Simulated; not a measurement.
## ScPdSi: geometry relaxation (part 1 of 3)

ScPdSi (Pnma, 12 atoms in the cell), computed with DFT LDA, scalar-relativistic, plane waves, PAW, no spin polarisation.

The structure derives from a Materials Project entry.

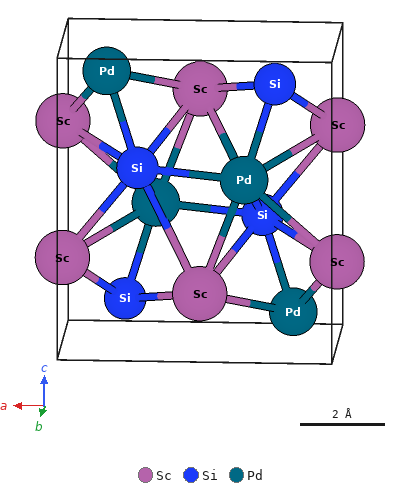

Figure 1. The input geometry (ball-and-stick view of the cell of the calculation, seen at an oblique angle).

**Input**
```yaml
crystal:
  lattice:
    - [6.58713221, 0.0, 0.0]
    - [0.0, 4.06862214, 0.0]
    - [0.0, 0.0, 7.42380896]
  atoms:
    - { symbol: Sc, position: [0.00921442, 0.25, 0.69354111] }
    - { symbol: Sc, position: [0.50921442, 0.25, 0.80645889] }
    - { symbol: Sc, position: [0.99078558, 0.75, 0.30645889] }
    - { symbol: Sc, position: [0.49078558, 0.75, 0.19354111] }
    - { symbol: Si, position: [0.28258682, 0.25, 0.39227914] }
    - { symbol: Si, position: [0.78258682, 0.25, 0.10772086] }
    - { symbol: Si, position: [0.71741318, 0.75, 0.60772086] }
    - { symbol: Si, position: [0.21741318, 0.75, 0.89227914] }
    - { symbol: Pd, position: [0.17067159, 0.25, 0.07239903] }
    - { symbol: Pd, position: [0.67067159, 0.25, 0.42760097] }
    - { symbol: Pd, position: [0.82932841, 0.75, 0.92760097] }
    - { symbol: Pd, position: [0.32932841, 0.75, 0.57239903] }
basis:
  ecutwfc: 420
kpoints:
  mp_grid: { grid: [6, 10, 6] }
hamiltonian:
  xc: lda
scf:
  occupations: { method: gaussian, width: 0.1 }
output:
  forces: true
  stress: true
  eigenvalues: true
relax:
  adjacent_minimum: "off"
  f_tol: 0.005
  max_steps: 80
  cell: { stress_tol: 0.05 }
```

Machine: 4 threads of Intel Xeon @ 2.50GHz (Skylake/Cascade Lake), 189 GiB of memory available, shared host.

Launch command:
```bash
dft run input.yaml --threads 4 --pin off --max-ram 10240MiB --backend cpu --events-out ev --progress --plain --runs-dir out
```

**Output**
```
Engine: dft, x86_64-unknown-linux-gnu
Pseudopotentials: kind: paw
Pseudopotential: Sc, paw, valence charge 11, recommended cutoff 420 eV (normal), Sc.paw
Pseudopotential: Si, paw, valence charge 4, recommended cutoff 420 eV (normal), Si.paw
Pseudopotential: Pd, paw, valence charge 18, recommended cutoff 420 eV (normal), Pd.paw
Functional definition: SPW92
  exchange = slater_x
  correlation = pw_c
Crystal: 12 atoms, lattice volume = 198.962 Å³
Basis set: ecut = 420 eV, 3859 PW (Γ)
Bands: 80, of which v1, the nominal top of the filled ones, is band 66 counted from 1 (65 counted from 0)
Symmetry: 8 space group operations
Space group: Pnma (ITA 62), of the structure as read, at distance tolerance 5.8e-5 Å
k-points: 96 of 360
Non-local potential: Sc, projectors of the file, l = 0: 3, l = 1: 2, l = 2: 3, l = 3: 1
Non-local potential: Si, projectors of the file, l = 0: 2, l = 1: 2, l = 2: 2
Non-local potential: Pd, projectors of the file, l = 0: 2, l = 1: 2, l = 2: 2, l = 3: 1
PAW form: soft (Blöchl's): semilocal exchange-correlation on the pseudo side does not see the compensation charge
PAW frozen core: Sc, regenerated for the run's functional, and the local potential with it (the file was generated under x = pbe(κ = 0.804, μ = 0.2195149727645171), c = pbe(β = 0.06672455060314922))
PAW frozen core: Si, regenerated for the run's functional, and the local potential with it (the file was generated under x = pbe(κ = 0.804, μ = 0.2195149727645171), c = pbe(β = 0.06672455060314922))
PAW frozen core: Pd, regenerated for the run's functional, and the local potential with it (the file was generated under x = pbe(κ = 0.804, μ = 0.2195149727645171), c = pbe(β = 0.06672455060314922))
PAW one-centre angular grid: Sc, 590 points (default); XC on 64 Gauss nodes
PAW one-centre angular grid: Si, 110 points (default); XC on 64 Gauss nodes
PAW one-centre angular grid: Pd, 590 points (default); XC on 64 Gauss nodes
Initial density: superposition of atomic densities (neutral atoms: chi_scale 0, normalization atom), corrected by the library's trained network
Initial wavefunctions: pseudopotential atomic-orbital guess
Functional: x = slater, c = lda
SCF iter   1: F=—  HF=-38181.566930 eV  |F-HF|=—  |Δ(HF+E_count)|=         —  Δρ=6.90e-3  dr2=7.76e-2  ethr=1.77e-3  ⟨swp⟩=5.8  Hψ=27605  notcnv=0
preconditioner: auto → Kerker (q_TF=auto, 2.548 Å⁻¹)  [metal: Δε(μ)=0.004 eV  Ē_g=5.602 eV  σ=0.100 eV  W_gap=0.02  n_scr=56 (ndim 8)  ℏωp=21.7 eV  f_vac=0.000  D(μ)=7.40/eV (n_scr^D=60)]
SCF iter   2: F=—  HF=-38181.556395 eV  |F-HF|=—  |Δ(HF+E_count)|=   1.05e-2  Δρ=3.19e-3  dr2=1.44e-2  ethr=5.88e-5  ⟨swp⟩=2.5  Hψ=12263  notcnv=0
SCF iter   3: F=—  HF=-38181.554367 eV  |F-HF|=—  |Δ(HF+E_count)|=   2.03e-3  Δρ=9.17e-4  dr2=1.60e-3  ethr=1.09e-5  ⟨swp⟩=2.1  Hψ=10037  notcnv=0
SCF iter   4: F=—  HF=-38181.554092 eV  |F-HF|=—  |Δ(HF+E_count)|=   2.74e-4  Δρ=1.34e-4  dr2=3.43e-5  ethr=1.21e-6  ⟨swp⟩=2.1  Hψ=9296  notcnv=0
SCF iter   5: F=—  HF=-38181.554072 eV  |F-HF|=—  |Δ(HF+E_count)|=   1.99e-5  Δρ=2.93e-5  dr2=1.60e-6  ethr=2.60e-8  ⟨swp⟩=2.0  Hψ=10270  notcnv=0
SCF iter   6: F=—  HF=-38181.554072 eV  |F-HF|=—  |Δ(HF+E_count)|=   1.71e-7  Δρ=7.44e-6  dr2=1.30e-7  ethr=1.21e-9  ⟨swp⟩=2.0  Hψ=10180  notcnv=0
SCF iter   7: F=-38181.554072 eV  HF=-38181.554072 eV  |F-HF|=6.99e-9  |Δ(HF+E_count)|=   2.57e-8  Δρ=2.22e-6  dr2=9.95e-9  ethr=7.58e-11  ⟨swp⟩=8.7  Hψ=26936  notcnv=0
SCF 1 converged in 7 iterations: F = -38181.554072 eV  dr2 = 9.95e-9
  greatest PAW one-centre occupation: 0.998 electrons in one spin orbital (limit 2), on the Sc atom at site 3 (counted from 0), in its partial waves of l = 0
relax step   1: F+E_penalty+E_count = -38181.55407218 eV  Δ(F+E_penalty+E_count) = +0.000e0 eV  max|allowed force component| = 6.178e-2 eV/Å  Δτ_max = 0.0000 Å  P = -6.998 GPa  Ω = 198.962 Å³  (7 SCF iters, dr2 threshold 1.00e-7 eV, accepted)
Crystal: 12 atoms, lattice volume = 181.790 Å³
Basis set: ecut = 420 eV, 3545 PW (Γ)
Initial density: handed on by an earlier stage of this run
Initial wavefunctions: those handed on with the density
SCF iter   1: F=—  HF=-38182.239746 eV  |F-HF|=—  |Δ(HF+E_count)|=         —  Δρ=3.32e-2  dr2=4.12e0  ethr=3.10e-3  ⟨swp⟩=7.2  Hψ=25742  notcnv=0
preconditioner: auto → Kerker (q_TF=auto, 2.587 Å⁻¹)  [metal: Δε(μ)=0.008 eV  Ē_g=5.729 eV  σ=0.100 eV  W_gap=0.04  n_scr=56 (ndim 8)  ℏωp=22.7 eV  f_vac=0.000  D(μ)=8.78/eV (n_scr^D=72)]
SCF iter   2: F=—  HF=-38181.779496 eV  |F-HF|=—  |Δ(HF+E_count)|=   4.60e-1  Δρ=1.38e-2  dr2=8.78e-1  ethr=3.10e-3  ⟨swp⟩=2.0  Hψ=9484  notcnv=0  defer=498
SCF iter   3: F=—  HF=-38181.640447 eV  |F-HF|=—  |Δ(HF+E_count)|=   1.39e-1  Δρ=3.43e-3  dr2=5.99e-2  ethr=6.65e-4  ⟨swp⟩=2.0  Hψ=9222  notcnv=0  defer=588
SCF iter   4: F=—  HF=-38181.628593 eV  |F-HF|=—  |Δ(HF+E_count)|=   1.19e-2  Δρ=6.08e-4  dr2=7.43e-4  ethr=4.54e-5  ⟨swp⟩=2.0  Hψ=10134  notcnv=0  defer=588
SCF iter   5: F=—  HF=-38181.628462 eV  |F-HF|=—  |Δ(HF+E_count)|=   1.31e-4  Δρ=1.33e-4  dr2=3.41e-5  ethr=5.63e-7  ⟨swp⟩=2.0  Hψ=11054  notcnv=0  defer=588
SCF iter   6: F=—  HF=-38181.628455 eV  |F-HF|=—  |Δ(HF+E_count)|=   6.48e-6  Δρ=3.26e-5  dr2=3.00e-6  ethr=2.58e-8  ⟨swp⟩=2.1  Hψ=11226  notcnv=0  defer=588
SCF iter   7: F=-38181.628454 eV  HF=-38181.628454 eV  |F-HF|=9.00e-8  |Δ(HF+E_count)|=   6.27e-7  Δρ=7.70e-6  dr2=1.53e-7  ethr=9.09e-10  ⟨swp⟩=10.4  Hψ=31576  notcnv=0
SCF 2 converged in 7 iterations: F = -38181.628454 eV  dr2 = 1.53e-7
relax step   2: F+E_penalty+E_count = -38181.62845431 eV  Δ(F+E_penalty+E_count) = -7.438e-2 eV  max|allowed force component| = 1.364e-1 eV/Å  Δτ_max = 0.0393 Å  P = +5.950 GPa  Ω = 181.790 Å³  energy of the carried Pulay correction = +3.254e-3 eV  (7 SCF iters, dr2 threshold 1.20e-6 eV, accepted)
Crystal: 12 atoms, lattice volume = 189.450 Å³
Basis set: ecut = 420 eV, 3713 PW (Γ)
iter 1 solved again at ethr=5.71e-4 eV; its pass at ethr=3.10e-3 eV (dr2=7.53e-1 eV) is discarded
SCF iter   1: F=—  HF=-38181.922885 eV  |F-HF|=—  |Δ(HF+E_count)|=         —  Δρ=1.44e-2  dr2=7.55e-1  ethr=5.71e-4  ⟨swp⟩=1.0  Hψ=40155  notcnv=0
preconditioner: auto → Kerker (q_TF=auto, 2.569 Å⁻¹)  [metal: Δε(μ)=0.008 eV  Ē_g=6.077 eV  σ=0.100 eV  W_gap=0.05  n_scr=54 (ndim 8)  ℏωp=22.2 eV  f_vac=0.000  D(μ)=7.07/eV (n_scr^D=60)]
SCF iter   2: F=—  HF=-38181.818645 eV  |F-HF|=—  |Δ(HF+E_count)|=   1.04e-1  Δρ=5.91e-3  dr2=1.39e-1  ethr=5.71e-4  ⟨swp⟩=2.0  Hψ=8942  notcnv=0
SCF iter   3: F=—  HF=-38181.789840 eV  |F-HF|=—  |Δ(HF+E_count)|=   2.88e-2  Δρ=1.62e-3  dr2=1.06e-2  ethr=1.05e-4  ⟨swp⟩=2.0  Hψ=8578  notcnv=0
SCF iter   4: F=—  HF=-38181.787693 eV  |F-HF|=—  |Δ(HF+E_count)|=   2.15e-3  Δρ=4.22e-4  dr2=3.23e-4  ethr=8.05e-6  ⟨swp⟩=2.0  Hψ=10647  notcnv=0
SCF iter   5: F=—  HF=-38181.787605 eV  |F-HF|=—  |Δ(HF+E_count)|=   8.81e-5  Δρ=1.00e-4  dr2=2.73e-5  ethr=2.44e-7  ⟨swp⟩=2.0  Hψ=10871  notcnv=0
SCF iter   6: F=—  HF=-38181.787600 eV  |F-HF|=—  |Δ(HF+E_count)|=   4.72e-6  Δρ=2.20e-5  dr2=1.25e-6  ethr=2.07e-8  ⟨swp⟩=2.0  Hψ=10632  notcnv=0
SCF iter   7: F=-38181.787600 eV  HF=-38181.787600 eV  |F-HF|=9.24e-8  |Δ(HF+E_count)|=   2.23e-7  Δρ=7.45e-6  dr2=1.31e-7  ethr=9.09e-10  ⟨swp⟩=6.6  Hψ=26725  notcnv=0
SCF 3 converged in 7 iterations: F = -38181.787600 eV  dr2 = 1.31e-7
relax step   3: F+E_penalty+E_count = -38181.78759961 eV  Δ(F+E_penalty+E_count) = -1.591e-1 eV  max|allowed force component| = 7.368e-2 eV/Å  Δτ_max = 0.0286 Å  P = -0.461 GPa  Ω = 189.450 Å³  energy of the carried Pulay correction = +1.767e-3 eV  (7 SCF iters, dr2 threshold 1.20e-6 eV, accepted)
Crystal: 12 atoms, lattice volume = 188.735 Å³
Basis set: ecut = 420 eV, 3705 PW (Γ)
iter 1 solved again at ethr=1.76e-5 eV; its pass at ethr=3.10e-3 eV (dr2=2.32e-2 eV) is discarded
SCF iter   1: F=—  HF=-38181.797075 eV  |F-HF|=—  |Δ(HF+E_count)|=         —  Δρ=2.54e-3  dr2=2.34e-2  ethr=1.76e-5  ⟨swp⟩=2.5  Hψ=31544  notcnv=0
preconditioner: auto → Kerker (q_TF=auto, 2.570 Å⁻¹)  [metal: Δε(μ)=0.011 eV  Ē_g=5.891 eV  σ=0.100 eV  W_gap=0.06  n_scr=56 (ndim 8)  ℏωp=22.3 eV  f_vac=0.000  D(μ)=7.68/eV (n_scr^D=68)]
SCF iter   2: F=—  HF=-38181.793841 eV  |F-HF|=—  |Δ(HF+E_count)|=   3.23e-3  Δρ=1.20e-3  dr2=5.82e-3  ethr=1.76e-5  ⟨swp⟩=1.0  Hψ=7681  notcnv=0
SCF iter   3: F=—  HF=-38181.792588 eV  |F-HF|=—  |Δ(HF+E_count)|=   1.25e-3  Δρ=2.72e-4  dr2=3.52e-4  ethr=4.41e-6  ⟨swp⟩=2.0  Hψ=10483  notcnv=0
SCF iter   4: F=—  HF=-38181.792509 eV  |F-HF|=—  |Δ(HF+E_count)|=   7.85e-5  Δρ=8.12e-5  dr2=1.82e-5  ethr=2.67e-7  ⟨swp⟩=2.0  Hψ=10523  notcnv=0
SCF iter   5: F=—  HF=-38181.792503 eV  |F-HF|=—  |Δ(HF+E_count)|=   5.65e-6  Δρ=2.55e-5  dr2=1.66e-6  ethr=1.38e-8  ⟨swp⟩=2.0  Hψ=10877  notcnv=0
SCF iter   6: F=-38181.792503 eV  HF=-38181.792503 eV  |F-HF|=5.98e-8  |Δ(HF+E_count)|=   3.65e-7  Δρ=6.96e-6  dr2=9.00e-8  ethr=9.09e-10  ⟨swp⟩=6.0  Hψ=28594  notcnv=0
SCF 4 converged in 6 iterations: F = -38181.792503 eV  dr2 = 9.00e-8
relax step   4: F+E_penalty+E_count = -38181.79250307 eV  Δ(F+E_penalty+E_count) = -4.903e-3 eV  max|allowed force component| = 4.921e-2 eV/Å  Δτ_max = 0.0095 Å  P = +0.057 GPa  Ω = 188.735 Å³  energy of the carried Pulay correction = +1.903e-3 eV  (6 SCF iters, dr2 threshold 1.20e-6 eV, accepted)
Crystal: 12 atoms, lattice volume = 188.102 Å³
Basis set: ecut = 420 eV, 3689 PW (Γ)
iter 1 solved again at ethr=9.99e-5 eV; its pass at ethr=3.10e-3 eV (dr2=1.32e-1 eV) is discarded
SCF iter   1: F=—  HF=-38181.836014 eV  |F-HF|=—  |Δ(HF+E_count)|=         —  Δρ=6.46e-3  dr2=1.32e-1  ethr=9.99e-5  ⟨swp⟩=1.0  Hψ=32932  notcnv=0
preconditioner: auto → Kerker (q_TF=auto, 2.572 Å⁻¹)  [metal: Δε(μ)=0.012 eV  Ē_g=5.898 eV  σ=0.100 eV  W_gap=0.07  n_scr=56 (ndim 8)  ℏωp=22.3 eV  f_vac=0.000  D(μ)=8.51/eV (n_scr^D=72)]
SCF iter   2: F=—  HF=-38181.813237 eV  |F-HF|=—  |Δ(HF+E_count)|=   2.28e-2  Δρ=3.45e-3  dr2=3.84e-2  ethr=9.98e-5  ⟨swp⟩=1.0  Hψ=7680  notcnv=0
SCF iter   3: F=—  HF=-38181.803286 eV  |F-HF|=—  |Δ(HF+E_count)|=   9.95e-3  Δρ=6.49e-4  dr2=1.40e-3  ethr=2.91e-5  ⟨swp⟩=2.0  Hψ=10577  notcnv=0
SCF iter   4: F=—  HF=-38181.803027 eV  |F-HF|=—  |Δ(HF+E_count)|=   2.58e-4  Δρ=2.09e-4  dr2=1.14e-4  ethr=1.06e-6  ⟨swp⟩=2.0  Hψ=10484  notcnv=0
SCF iter   5: F=—  HF=-38181.802999 eV  |F-HF|=—  |Δ(HF+E_count)|=   2.78e-5  Δρ=6.79e-5  dr2=1.56e-5  ethr=8.61e-8  ⟨swp⟩=2.0  Hψ=10816  notcnv=0
SCF iter   6: F=—  HF=-38181.802996 eV  |F-HF|=—  |Δ(HF+E_count)|=   3.61e-6  Δρ=1.86e-5  dr2=6.66e-7  ethr=1.18e-8  ⟨swp⟩=2.0  Hψ=10852  notcnv=0
SCF iter   7: F=-38181.802996 eV  HF=-38181.802996 eV  |F-HF|=1.09e-8  |Δ(HF+E_count)|=   1.85e-7  Δρ=5.42e-6  dr2=4.71e-8  ethr=1.15e-10  ⟨swp⟩=6.0  Hψ=29368  notcnv=0
SCF 5 converged in 7 iterations: F = -38181.802996 eV  dr2 = 4.71e-8
relax step   5: F+E_penalty+E_count = -38181.80299565 eV  Δ(F+E_penalty+E_count) = -1.049e-2 eV  max|allowed force component| = 8.511e-2 eV/Å  Δτ_max = 0.0297 Å  P = +0.390 GPa  Ω = 188.102 Å³  energy of the carried Pulay correction = +2.024e-3 eV  (7 SCF iters, dr2 threshold 1.51e-7 eV, accepted)
Crystal: 12 atoms, lattice volume = 185.125 Å³
Basis set: ecut = 420 eV, 3621 PW (Γ)
SCF iter   1: F=—  HF=-38182.919398 eV  |F-HF|=—  |Δ(HF+E_count)|=         —  Δρ=4.39e-2  dr2=6.46e0  ethr=3.10e-3  ⟨swp⟩=7.8  Hψ=31629  notcnv=0
preconditioner: auto → Kerker (q_TF=auto, 2.579 Å⁻¹)  [metal: Δε(μ)=0.005 eV  Ē_g=5.695 eV  σ=0.100 eV  W_gap=0.03  n_scr=60 (ndim 8)  ℏωp=22.5 eV  f_vac=0.000  D(μ)=11.90/eV (n_scr^D=118)]
SCF iter   2: F=—  HF=-38181.930803 eV  |F-HF|=—  |Δ(HF+E_count)|=   9.89e-1  Δρ=2.27e-2  dr2=1.85e0  ethr=3.10e-3  ⟨swp⟩=2.0  Hψ=9428  notcnv=0  defer=428
SCF iter   3: F=—  HF=-38181.516167 eV  |F-HF|=—  |Δ(HF+E_count)|=   4.15e-1  Δρ=4.39e-3  dr2=6.40e-2  ethr=1.40e-3  ⟨swp⟩=2.0  Hψ=10572  notcnv=0  defer=668
SCF iter   4: F=—  HF=-38181.505576 eV  |F-HF|=—  |Δ(HF+E_count)|=   1.06e-2  Δρ=1.27e-3  dr2=4.23e-3  ethr=4.85e-5  ⟨swp⟩=2.3  Hψ=10818  notcnv=0  defer=664
SCF iter   5: F=—  HF=-38181.504317 eV  |F-HF|=—  |Δ(HF+E_count)|=   1.26e-3  Δρ=4.35e-4  dr2=6.78e-4  ethr=3.21e-6  ⟨swp⟩=2.0  Hψ=10230  notcnv=0  defer=664
SCF iter   6: F=—  HF=-38181.504171 eV  |F-HF|=—  |Δ(HF+E_count)|=   1.46e-4  Δρ=1.24e-4  dr2=2.65e-5  ethr=5.13e-7  ⟨swp⟩=2.0  Hψ=10201  notcnv=0  defer=664
SCF iter   7: F=—  HF=-38181.504170 eV  |F-HF|=—  |Δ(HF+E_count)|=   8.81e-7  Δρ=3.59e-5  dr2=2.16e-6  ethr=2.01e-8  ⟨swp⟩=2.0  Hψ=11818  notcnv=0  defer=664
SCF iter   8: F=-38181.504170 eV  HF=-38181.504170 eV  |F-HF|=6.97e-8  |Δ(HF+E_count)|=   2.89e-7  Δρ=9.33e-6  dr2=1.38e-7  ethr=3.58e-10  ⟨swp⟩=10.2  Hψ=32340  notcnv=0
SCF 6 converged in 8 iterations: F = -38181.504170 eV  dr2 = 1.38e-7
relax step   6: F+E_penalty+E_count = -38181.50416994 eV  Δ(F+E_penalty+E_count) = +2.988e-1 eV  max|allowed force component| = 9.319e-1 eV/Å  Δτ_max = 0.1950 Å  P = +2.198 GPa  Ω = 185.125 Å³  energy of the carried Pulay correction = +2.599e-3 eV  (8 SCF iters, dr2 threshold 4.73e-7 eV, rejected (line search))
Crystal: 12 atoms, lattice volume = 187.890 Å³
Basis set: ecut = 420 eV, 3673 PW (Γ)
iter 1 solved again at ethr=1.57e-3 eV; its pass at ethr=3.10e-3 eV (dr2=2.08e0 eV) is discarded
```

Run time: the LDA cell relaxation behind this (12 atoms in its input) took 7.1 min of wall time on 4 threads of Intel Xeon at 2.5 GHz (Skylake/Cascade Lake). The machine was shared, so the time is rough. The program was a development build.
